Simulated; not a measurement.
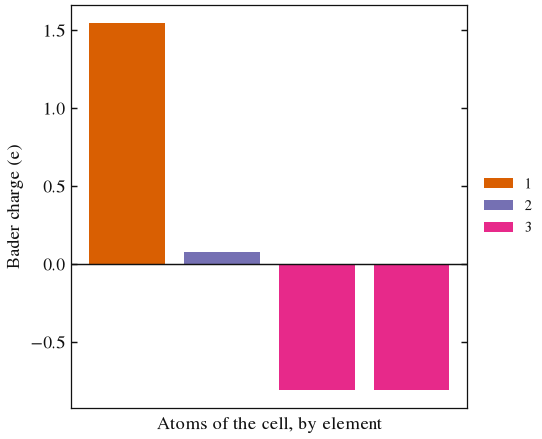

Bader charges of the atoms (positive: electrons lost).

System: MgNiTe₂, space group P-3m1, 4 atoms in the cell.

DFT PBE, scalar-relativistic, plane waves, PAW, no spin polarisation, 12×12×8 k mesh, Gaussian smearing of 0.1 eV.

Q: Which number is which element?

A: 1 is Mg; 2 is Ni; 3 is Te. The Bader charges are Mg +1.54 e, Ni +0.08 e and Te −0.81 e.

The structure is an invented one, so it need not be a known or stable phase.

Cost: the PBE single point behind this took 3.6 min of wall time on one thread of Intel Xeon at 2.5 GHz (Skylake/Cascade Lake). Shared host; development build.
